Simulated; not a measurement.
# Which axis? Three views of YGe

YGe (space group Cmcm, No. 63), a = 4.254 Å, b = 10.630 Å and c = 3.914 Å. Cell and atoms were relaxed with PBE with D3(BJ) dispersion.

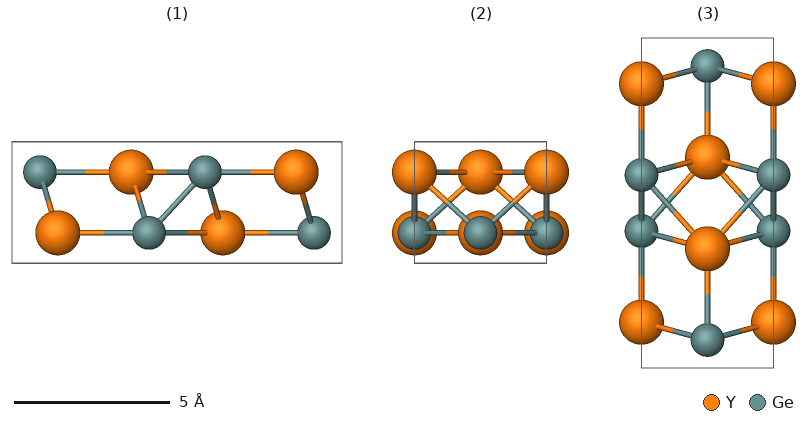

**Panel (1) looks down which axis?** Down a: its outline is spanned by b and c (10.63 by 3.91 Å), which the scale bar confirms.

**Panel (2) looks down which axis?** Down b: its outline is spanned by a and c (4.25 by 3.91 Å), which the scale bar confirms.

**Panel (3) looks down which axis?** Down c: its outline is spanned by a and b (4.25 by 10.63 Å), which the scale bar confirms.

Atoms that lie behind one another merge in such a view: the 12 balls drawn show at 8 places down a, 6 places down b and 12 places down c.

The run says nothing on whether this crystal structure is the stable one.

The run (cell relaxation, PBE+D3(BJ), YGe, 4 atoms, k-mesh 10×10×10, cutoff 420 eV) took 42 s on 4 threads of Arm Neoverse V2, shared host.
